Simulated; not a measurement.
# H3C2S2O (C4H6O2S4): relaxation, part 2 of 2

The task, for H3C2S2O (C4H6O2S4): relax the crystal.

DFT PBE+D3(BJ), scalar-relativistic, plane waves, PAW.

## Step 4: The relaxation

input.yaml reads:

```yaml
crystal:
  lattice:
    - [5.3095381414, -0.0091476525, 0.0087220029]
    - [-1.7383588593, 8.525303943, 0.049089726]
    - [-0.3500946231, -3.459921972, 9.294081362]
  atoms:
    - { symbol: H, position: [0.8940985227, 0.2657178253, 0.0537546092] }
    - { symbol: H, position: [0.1059014773, 0.7342821747, 0.9462453908] }
    - { symbol: H, position: [0.8367967617, 0.0883082213, 0.8912902008] }
    - { symbol: H, position: [0.1632032383, 0.9116917787, 0.1087097992] }
    - { symbol: H, position: [0.6852227251, 0.2595317999, 0.9053307952] }
    - { symbol: H, position: [0.3147772749, 0.7404682001, 0.0946692048] }
    - { symbol: H, position: [0.0968290418, 0.9222165742, 0.6833281667] }
    - { symbol: H, position: [0.9031709582, 0.0777834258, 0.3166718333] }
    - { symbol: H, position: [0.4401517962, 0.9588694503, 0.6772126207] }
    - { symbol: H, position: [0.5598482038, 0.0411305497, 0.3227873793] }
    - { symbol: H, position: [0.3055265668, 0.9525242486, 0.8400929507] }
    - { symbol: H, position: [0.6944734332, 0.0474757514, 0.1599070493] }
    - { symbol: C, position: [0.8578220385, 0.2235303958, 0.9367492115] }
    - { symbol: C, position: [0.1421779615, 0.7764696042, 0.0632507885] }
    - { symbol: C, position: [0.0587270874, 0.2375854936, 0.6940023892] }
    - { symbol: C, position: [0.9412729126, 0.7624145064, 0.3059976108] }
    - { symbol: C, position: [0.5233746911, 0.6703608628, 0.7516703133] }
    - { symbol: C, position: [0.4766253089, 0.3296391372, 0.2483296867] }
    - { symbol: C, position: [0.277655681, 0.9017807324, 0.7227841427] }
    - { symbol: C, position: [0.722344319, 0.0982192676, 0.2772158573] }
    - { symbol: S, position: [0.1412406326, 0.3305338214, 0.880856661] }
    - { symbol: S, position: [0.8587593674, 0.6694661786, 0.119143339] }
    - { symbol: S, position: [0.2929636209, 0.2976615761, 0.5812152388] }
    - { symbol: S, position: [0.7070363791, 0.7023384239, 0.4187847612] }
    - { symbol: S, position: [0.5924585394, 0.466897379, 0.7198301883] }
    - { symbol: S, position: [0.4075414606, 0.533102621, 0.2801698117] }
    - { symbol: S, position: [0.2386620758, 0.6771927664, 0.6607173344] }
    - { symbol: S, position: [0.7613379242, 0.3228072336, 0.3392826656] }
    - { symbol: O, position: [0.8629197998, 0.1338578069, 0.6331927694] }
    - { symbol: O, position: [0.1370802002, 0.8661421931, 0.3668072306] }
    - { symbol: O, position: [0.6818798546, 0.7894599639, 0.8328496701] }
    - { symbol: O, position: [0.3181201454, 0.2105400361, 0.1671503299] }
basis:
  ecutwfc: 420
kpoints:
  mp_grid: { grid: [4, 4, 2] }
hamiltonian:
  xc: pbe
  dispersion: d3bj
scf:
  occupations: { method: gaussian, width: 0.02 }
output:
  forces: true
  stress: true
  eigenvalues: true
relax:
  adjacent_minimum: "off"
  f_tol: 0.02
  max_steps: 70
  cell: { stress_tol: 0.03 }
```

On the command line:

```bash
$ dft run input.yaml --threads 8 --pin off --max-ram 16384MiB --backend cpu --events-out ev --progress --plain --runs-dir out
```

Log:

```text
Warning: RAYON_NUM_THREADS=8 ignored (pool sized by the plan → 8); use --threads N
Engine: dft, aarch64-unknown-linux-gnu
Pseudopotentials: kind: paw
Pseudopotential: H, paw, valence charge 1, recommended cutoff 420 eV (normal), H.paw
Pseudopotential: C, paw, valence charge 4, recommended cutoff 420 eV (normal), C.paw
Pseudopotential: S, paw, valence charge 6, recommended cutoff 420 eV (normal), S.paw
Pseudopotential: O, paw, valence charge 6, recommended cutoff 420 eV (normal), O.paw
Functional definition: PBE
  parameter kappa = 0.804
  parameter beta = 0.06672455060314922
  exchange = pbe_x(kappa = kappa, mu = beta*pi^2/3)
  correlation = pbe_c(beta = beta)
Crystal: 32 atoms, lattice volume = 421.533 Å³
Basis set: ecut = 420 eV, 8253 PW (Γ), exchange–correlation on 72×120×144 points (8 copies of the dense FFT grid, shifted against one another)
Bands: 90, of which v1, the nominal top of the filled ones, is band 58 counted from 1 (57 counted from 0)
Symmetry: 2 space group operations
Space group: P-1 (ITA 2), of the structure as read, at distance tolerance 7.5e-5 Å
k-points: 20 of 32
Non-local potential: H, projectors of the file, l = 0: 2, l = 1: 1
Non-local potential: C, projectors of the file, l = 0: 2, l = 1: 2, l = 2: 1
Non-local potential: S, projectors of the file, l = 0: 2, l = 1: 2, l = 2: 2
Non-local potential: O, projectors of the file, l = 0: 2, l = 1: 2, l = 2: 1
PAW form: soft (Blöchl's): semilocal exchange-correlation on the pseudo side does not see the compensation charge
PAW one-centre angular grid: H, 110 points (default); XC on 64 Gauss nodes
PAW one-centre angular grid: C, 110 points (default); XC on 64 Gauss nodes
PAW one-centre angular grid: S, 110 points (default); XC on 64 Gauss nodes
PAW one-centre angular grid: O, 110 points (default); XC on 64 Gauss nodes
Initial density: superposition of atomic densities (neutral atoms: chi_scale 0, normalization atom), corrected by the library's trained network
Initial wavefunctions: pseudopotential atomic-orbital guess
Functional: x = pbe(κ = 0.804, μ = 0.2195149727645171), c = pbe(β = 0.06672455060314922)
SCF iter   1: F=—  HF=-11685.915879 eV  |F-HF|=—  |Δ(HF+E_count)|=         —  Δρ=5.13e-3  dr2=1.27e-1  ethr=1.77e-3  ⟨swp⟩=6.0  Hψ=8296  notcnv=0  defer=224
preconditioner: auto → Resta (q_TF=auto, 2.200 Å⁻¹)  ε∞=3.3  [insulator: Δε(μ)=3.378 eV  Ē_g=12.425 eV  σ=0.020 eV  W_gap=1.00  n_scr=70 (ndim 8)  ℏωp=18.8 eV  f_vac=0.060  D(μ)=0.00/eV (n_scr^D=0)  ε∞_Penn≈3.3]
SCF iter   2: F=—  HF=-11685.888949 eV  |F-HF|=—  |Δ(HF+E_count)|=   2.69e-2  Δρ=2.55e-3  dr2=1.99e-2  ethr=1.10e-4  ⟨swp⟩=3.0  Hψ=3360  notcnv=0  defer=520
SCF iter   3: F=—  HF=-11685.889703 eV  |F-HF|=—  |Δ(HF+E_count)|=   7.54e-4  Δρ=1.16e-3  dr2=5.89e-3  ethr=1.72e-5  ⟨swp⟩=2.0  Hψ=2520  notcnv=0  defer=520
SCF iter   4: F=—  HF=-11685.890480 eV  |F-HF|=—  |Δ(HF+E_count)|=   7.76e-4  Δρ=6.10e-4  dr2=1.49e-3  ethr=5.08e-6  ⟨swp⟩=2.0  Hψ=2527  notcnv=0  defer=520
SCF iter   5: F=—  HF=-11685.890388 eV  |F-HF|=—  |Δ(HF+E_count)|=   9.17e-5  Δρ=1.63e-4  dr2=1.14e-4  ethr=1.29e-6  ⟨swp⟩=2.0  Hψ=2377  notcnv=0  defer=520
SCF iter   6: F=—  HF=-11685.890471 eV  |F-HF|=—  |Δ(HF+E_count)|=   8.36e-5  Δρ=3.93e-5  dr2=9.65e-6  ethr=9.81e-8  ⟨swp⟩=2.0  Hψ=1993  notcnv=0  defer=520
SCF iter   7: F=—  HF=-11685.890650 eV  |F-HF|=—  |Δ(HF+E_count)|=   1.79e-4  Δρ=1.88e-5  dr2=1.69e-6  ethr=8.32e-9  ⟨swp⟩=2.0  Hψ=2320  notcnv=0  defer=520
SCF iter   8: F=—  HF=-11685.890651 eV  |F-HF|=—  |Δ(HF+E_count)|=   6.87e-7  Δρ=1.53e-5  dr2=8.87e-7  ethr=1.46e-9  ⟨swp⟩=2.0  Hψ=2440  notcnv=0  defer=520
SCF iter   9: F=-11685.890651 eV  HF=-11685.890651 eV  |F-HF|=1.61e-8  |Δ(HF+E_count)|=   5.94e-8  Δρ=2.64e-6  dr2=4.29e-8  ethr=8.62e-11  ⟨swp⟩=11.8  Hψ=11365  notcnv=0
SCF 1 converged in 9 iterations: F = -11685.890651 eV  dr2 = 4.29e-8
relax step   1: F+E_penalty+E_count = -11685.89065055 eV  Δ(F+E_penalty+E_count) = +0.000e0 eV  max|allowed force component| = 4.880e-2 eV/Å  Δτ_max = 0.0000 Å  P = -0.029 GPa  Ω = 421.533 Å³  (9 SCF iters, dr2 threshold 1.00e-7 eV, accepted)
[... from here on, the SCF cycles and remarks between the steps are left out ...]
relax step   2: F+E_penalty+E_count = -11685.88301371 eV  Δ(F+E_penalty+E_count) = +7.637e-3 eV  max|allowed force component| = 2.104e-1 eV/Å  Δτ_max = 0.0633 Å  P = -0.062 GPa  Ω = 421.126 Å³  energy of the carried Pulay correction = +7.279e-4 eV  (8 SCF iters, dr2 threshold 1.49e-7 eV, rejected (line search))
relax step   3: F+E_penalty+E_count = -11685.89509370 eV  Δ(F+E_penalty+E_count) = -4.443e-3 eV  max|allowed force component| = 3.296e-2 eV/Å  Δτ_max = 0.0306 Å  P = -0.023 GPa  Ω = 421.126 Å³  energy of the carried Pulay correction = +7.283e-4 eV  (12 SCF iters, accepted)
relax step   4: F+E_penalty+E_count = -11685.89721683 eV  Δ(F+E_penalty+E_count) = -2.123e-3 eV  max|allowed force component| = 1.521e-2 eV/Å  Δτ_max = 0.0161 Å  P = -0.005 GPa  Ω = 420.267 Å³  energy of the carried Pulay correction = +2.266e-3 eV  (7 SCF iters, dr2 threshold 6.79e-8 eV, accepted)
relax step   5: F+E_penalty+E_count = -11685.89778230 eV  Δ(F+E_penalty+E_count) = -5.655e-4 eV  max|allowed force component| = 9.179e-3 eV/Å  Δτ_max = 0.0125 Å  P = -0.001 GPa  Ω = 420.222 Å³  energy of the carried Pulay correction = +2.345e-3 eV  (8 SCF iters, dr2 threshold 3.51e-9 eV, accepted)
relax step   6: F+E_penalty+E_count = -11685.89548790 eV  Δ(F+E_penalty+E_count) = +2.294e-3 eV  max|allowed force component| = 9.088e-3 eV/Å  Δτ_max = 0.0000 Å  P = -0.008 GPa  Ω = 420.222 Å³  stress off target by 4.83e-2 GPa  SCF on the basis re-selected at this cell (its energy is not comparable with the rows above)  (6 SCF iters)
relax step   7: F+E_penalty+E_count = -11685.89586813 eV  Δ(F+E_penalty+E_count) = -3.802e-4 eV  max|allowed force component| = 4.350e-3 eV/Å  Δτ_max = 0.0089 Å  P = -0.005 GPa  Ω = 420.100 Å³  energy of the carried Pulay correction = +9.804e-5 eV  (8 SCF iters, dr2 threshold 5.83e-9 eV, accepted)
relax step   8: F+E_penalty+E_count = -11685.89613080 eV  Δ(F+E_penalty+E_count) = -2.627e-4 eV  max|allowed force component| = 5.198e-3 eV/Å  Δτ_max = 0.0067 Å  P = -0.001 GPa  Ω = 419.957 Å³  energy of the carried Pulay correction = +1.986e-4 eV  (8 SCF iters, dr2 threshold 3.24e-9 eV, accepted)
relax step   9: F+E_penalty+E_count = -11685.89626915 eV  Δ(F+E_penalty+E_count) = -1.384e-4 eV  max|allowed force component| = 6.434e-3 eV/Å  Δτ_max = 0.0043 Å  P = +0.001 GPa  Ω = 419.859 Å³  energy of the carried Pulay correction = +2.793e-4 eV  (9 SCF iters, accepted)
relax step  10: F+E_penalty+E_count = -11685.89613257 eV  Δ(F+E_penalty+E_count) = +1.366e-4 eV  max|allowed force component| = 6.382e-3 eV/Å  Δτ_max = 0.0000 Å  P = +0.001 GPa  Ω = 419.859 Å³  stress off target by 1.91e-2 GPa  SCF on the basis re-selected at this cell (its energy is not comparable with the rows above)  (6 SCF iters)
basis re-selected at this cell: Δ(F+E_penalty+E_count) = +1.366e-4 eV, ΔP = +0.000 GPa vs the last step (what re-selecting the basis moved, of the pressure what is left beyond the Pulay correction that the steps carried, after the strain that the cell walked since its last selection, with what the two solves' SCF thresholds leave and, on support functions, any second-order correction that the steps lacked; it is no measure of the basis error at this ecutwfc). This SCF's stress stands 1.91e-2 GPa from its target on what of the cell is left free (relax.cell.stress_tol is 3.00e-2 GPa) and its largest allowed force component is 6.38e-3 eV/Å (relax.f_tol is 2.00e-2 eV/Å): within both
SCF converged after 6 iterations
Free energy (F): -11685.896133 eV
Harris-Foulkes:  -11685.896133 eV  (|F-HF|=2.20e-10)
Internal energy: -11685.896133 eV  (E = F + TS)
E sigma→0 (E₀):  -11685.896133 eV
Fermi energy:    3.162294 eV
--- Per-component energies (eV) ---
  E_band       = -624.847986
  E_kinetic    = 2431.421326
  E_local      = -5541.861556  (includes V_loc(G=0)·N_el)
  E_nonlocal   = 661.787719
  E_hartree    = 1872.754385
  E_xc         = -1554.385742
  E_vxc        = -1677.104383  (∫ρ·V_xc dr)
  E_paw        = -6235.438561  (= ΣΔE_a)
  E_vpaw       = -244.593314  (= ΣTr[D̂ρ^β])
  E_aug_tail   = -0.006640  (compensation charges beyond the density's cutoff)
  E_ewald      = -3316.844105
  E_disp       = -3.322959  (pairwise vdW)
  E_smearing   = -0.000000  (= −TS)
  E_closure    = -0.000000  (closes the sum)
  Σ components = -11685.896133   (vs F -11685.896133, Δ=0.00e0)
--- Forces (eV/Å), atoms counted from 1 ---
  atom   1  H     -0.00042086    -0.00071604    -0.00129914
  atom   2  H      0.00042086     0.00071604     0.00129914
  atom   3  H      0.00058753     0.00187793     0.00152052
  atom   4  H     -0.00058753    -0.00187793    -0.00152052
  atom   5  H      0.00108484     0.00010171    -0.00047799
  atom   6  H     -0.00108484    -0.00010171     0.00047799
  atom   7  H      0.00178221     0.00032525    -0.00053337
  atom   8  H     -0.00178221    -0.00032525     0.00053337
  atom   9  H     -0.00019653    -0.00116594    -0.00049961
  atom  10  H      0.00019653     0.00116594     0.00049961
  atom  11  H     -0.00021549    -0.00071873    -0.00180335
  atom  12  H      0.00021549     0.00071873     0.00180335
  atom  13  C     -0.00259287    -0.00260928     0.00023440
  atom  14  C      0.00259287     0.00260928    -0.00023440
  atom  15  C     -0.00638244     0.00421900     0.00075489
  atom  16  C      0.00638244    -0.00421900    -0.00075489
  atom  17  C     -0.00608712     0.00023398    -0.00123367
  atom  18  C      0.00608712    -0.00023398     0.00123367
  atom  19  C     -0.00127764     0.00212415     0.00428416
  atom  20  C      0.00127764    -0.00212415    -0.00428416
  atom  21  S      0.00505378    -0.00023042     0.00168344
  atom  22  S     -0.00505378     0.00023042    -0.00168344
  atom  23  S      0.00458496     0.00061628    -0.00109127
  atom  24  S     -0.00458496    -0.00061628     0.00109127
  atom  25  S      0.00242111     0.00050967    -0.00047560
  atom  26  S     -0.00242111    -0.00050967     0.00047560
  atom  27  S      0.00243749    -0.00238455     0.00175481
  atom  28  S     -0.00243749     0.00238455    -0.00175481
  atom  29  O     -0.00070571    -0.00447942     0.00025227
  atom  30  O      0.00070571     0.00447942    -0.00025227
  atom  31  O      0.00038995    -0.00055156    -0.00073781
  atom  32  O     -0.00038995     0.00055156     0.00073781
  max |Σ_I F_I| component: 0.00e0 eV/Å
--- Stress (GPa, compression-positive) ---
        0.000651       0.004289      -0.005349
        0.004289       0.010061      -0.012683
       -0.005350      -0.012683      -0.006501
  P = ⅓ Tr σ = 0.0014 GPa (0.014 kbar)
--- Band table (eV; the first three rows and the last of 20) ---
  k-point 0: bands = ["-19.5675", "-19.5630", "-19.5170", "-19.4999", "-13.9769", "-13.8793", "-12.9957", "-12.9697", "-12.6996", "-12.6772", "-10.7934", "-10.7682", "-9.4765", "-9.4635", "-9.0696", "-9.0001", "-6.4890", "-6.4705", "-5.6535", "-5.6141", "-5.2001", "-4.8112", "-4.3467", "-4.2531", "-4.1287", "-4.0439", "-4.0005", "-3.8606", "-3.7481", "-3.5894", "-3.4409", "-3.3955", "-3.0008", "-2.9390", "-2.8454", "-2.7661", "-2.7521", "-2.5866", "-2.4235", "-2.2464", "-1.7053", "-1.6245", "-1.6143", "-1.4270", "-1.3724", "-1.3208", "-0.4863", "-0.2754", "-0.2339", "-0.0858", "0.6301", "0.6308", "0.7888", "0.9642", "1.0038", "1.1616", "1.1795", "1.1979", "4.9554", "5.1767", "5.1946", "5.2351", "5.3142", "5.4821", "6.4131", "6.5473", "6.7221", "6.7993", "6.9527", "7.0685", "7.1292", "7.2092", "8.1173", "8.4996", "8.5930", "8.6349", "8.9131", "9.0036", "9.2686", "9.4857", "9.6514", "9.6668", "9.8173", "9.9845", "10.0180", "10.0380", "10.4454", "10.7531", "10.7884", "11.0039"]
[... 3 lines left out ...]
--- Relaxed structure (8 steps of the walk, 7 accepted, 2 SCFs on fresh bases) ---
  F+E_penalty+E_count = -11685.89613257 eV   max|allowed force component| = 6.382e-3 eV/Å   (the final SCF, on the basis selected at the relaxed cell)
  cell:  # Å, volume = 419.8594 Å³
    - [5.302456591975954, -0.026370519277630587, 0.017400451595147318]
    - [-1.76353283362168, 8.531732953848575, 0.006336929742543795]
    - [-0.3232709193680376, -3.5025801267398298, 9.284392738260985]
  atoms:
    - { symbol: H, position: [0.8873475345563221, 0.2675387800871025, 0.05407448200118589] }
    - { symbol: H, position: [0.11265246544367806, 0.7324612199128976, 0.9459255179988143] }
    - { symbol: H, position: [0.8288399259579363, 0.08873144820906925, 0.8905625755586358] }
    - { symbol: H, position: [0.1711600740420637, 0.9112685517909311, 0.1094374244413644] }
    - { symbol: H, position: [0.6810432846458253, 0.2615368078745527, 0.9052695673983611] }
    - { symbol: H, position: [0.3189567153541749, 0.7384631921254474, 0.09473043260163881] }
    - { symbol: H, position: [0.10085782628578283, 0.9226983358499582, 0.682440686318587] }
    - { symbol: H, position: [0.8991421737142175, 0.0773016641500421, 0.3175593136814131] }
    - { symbol: H, position: [0.44610067946036536, 0.9616230265623522, 0.6811215869287267] }
    - { symbol: H, position: [0.5538993205396346, 0.038376973437648176, 0.3188784130712737] }
    - { symbol: H, position: [0.30193911642110066, 0.9559316873320876, 0.8424388096028955] }
    - { symbol: H, position: [0.6980608835788994, 0.0440683126679125, 0.15756119039710453] }
    - { symbol: C, position: [0.8524826975110502, 0.22469137833085617, 0.936605070866315] }
    - { symbol: C, position: [0.14751730248894995, 0.7753086216691438, 0.06339492913368527] }
    - { symbol: C, position: [0.05687522151658367, 0.23967496719695935, 0.6946968386271278] }
    - { symbol: C, position: [0.9431247784834165, 0.7603250328030406, 0.3053031613728724] }
    - { symbol: C, position: [0.5270019070525306, 0.6740740120039223, 0.7538489142785325] }
    - { symbol: C, position: [0.47299809294746953, 0.32592598799607786, 0.2461510857214676] }
    - { symbol: C, position: [0.2802694398709031, 0.9038698108312364, 0.7246826184384034] }
    - { symbol: C, position: [0.7197305601290968, 0.09613018916876369, 0.2753173815615967] }
    - { symbol: S, position: [0.13928251622909404, 0.3308315667719982, 0.8820957330509199] }
    - { symbol: S, position: [0.8607174837709061, 0.6691684332280019, 0.1179042669490804] }
    - { symbol: S, position: [0.2934684749884231, 0.3002346504171331, 0.5830698231294139] }
    - { symbol: S, position: [0.706531525011577, 0.699765349582867, 0.4169301768705862] }
    - { symbol: S, position: [0.5934461318447883, 0.4701859844111158, 0.7233880257634896] }
    - { symbol: S, position: [0.40655386815521183, 0.5298140155888844, 0.2766119742365108] }
    - { symbol: S, position: [0.2416092283998654, 0.6789889349450418, 0.6625451137438625] }
    - { symbol: S, position: [0.7583907716001346, 0.32101106505495863, 0.3374548862561377] }
    - { symbol: O, position: [0.8587685895056649, 0.13753216518310618, 0.6325727117015003] }
    - { symbol: O, position: [0.14123141049433457, 0.8624678348168939, 0.36742728829849997] }
    - { symbol: O, position: [0.6863743870799499, 0.7943096865605718, 0.8348017925763055] }
    - { symbol: O, position: [0.31362561292005015, 0.20569031343942829, 0.16519820742369465] }
```

Wall time 98 s (8 threads of Arm Neoverse V1, shared host); peak memory 2.2 GiB.

The steps of the relaxation:

```
step  energy from step 1 (eV/cell)  largest force component (eV/Å)  pressure (GPa)  volume (Å³)
   1                        0.0000                          0.0488           -0.03       421.53
   2                        0.0076                          0.2104           -0.06       421.13
   3                       -0.0044                          0.0330           -0.02       421.13
   4                       -0.0066                          0.0152            0.00       420.27
   5                       -0.0071                          0.0092            0.00       420.22
   6                       -0.0048                          0.0091           -0.01       420.22
   7                       -0.0052                          0.0043           -0.01       420.10
   8                       -0.0055                          0.0052            0.00       419.96
   9                       -0.0056                          0.0064            0.00       419.86
  10                       -0.0055                          0.0064            0.00       419.86
```

Step 1 is the start. Steps 6, 10 each repeat the geometry before them on a plane-wave basis chosen anew, so the energy can jump there without any move. Step 2 was tried and not accepted.

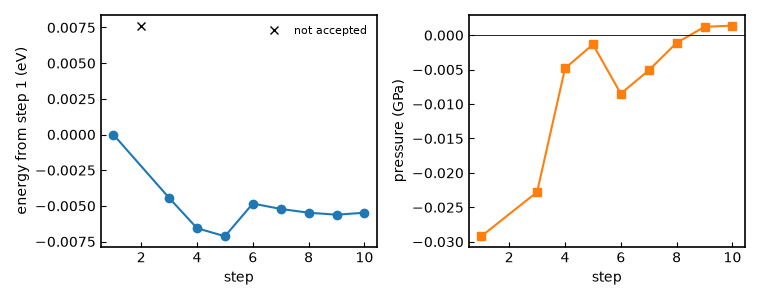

Energy and pressure along the relaxation.

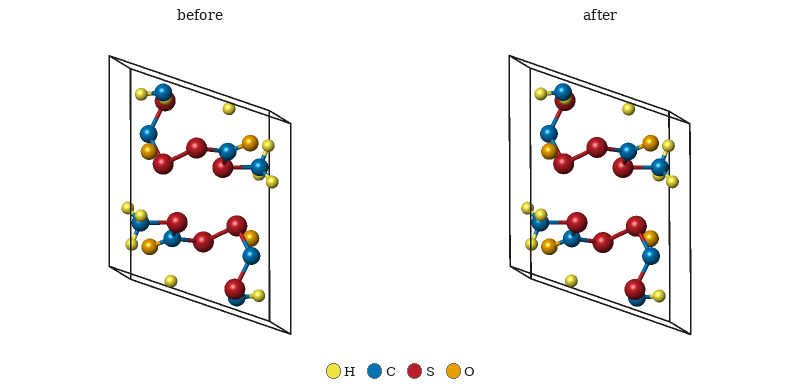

Before and after, at one scale. The change is too small to see at this scale.

|  | before | after | change |
| --- | --- | --- | --- |
| a (Å) | 5.310 | 5.303 | -0.1 % |
| b (Å) | 8.701 | 8.712 | +0.1 % |
| c (Å) | 9.923 | 9.928 | +0.1 % |
| α (°) | 109.23 | 109.77 | +0.5 % |
| β (°) | 91.90 | 91.59 | -0.3 % |
| γ (°) | 101.62 | 101.96 | +0.3 % |
| volume (Å³/atom) | 13.17 | 13.12 | -0.4 % |
| shortest distance (Å) | 1.093 | 1.094 | +0.1 % |
| space group (0.01 Å) | P-1 | P-1 | same |

The run keeps the 2 symmetry operations of the start, so it could not have lowered the symmetry.

## Step 5: Results

This closing draws on all 2 parts.

```
            quantity                                                                        value
        relaxed cell  a = 5.303 Å, b = 8.712 Å, c = 9.928 Å, α = 109.77°, β = 91.59°, γ = 101.96°
space group (0.01 Å)                                                                  P-1 (No. 2)
              volume                                                                13.12 Å³/atom
```

What this shows: Relaxation left the volume within 0.5 % of the start.
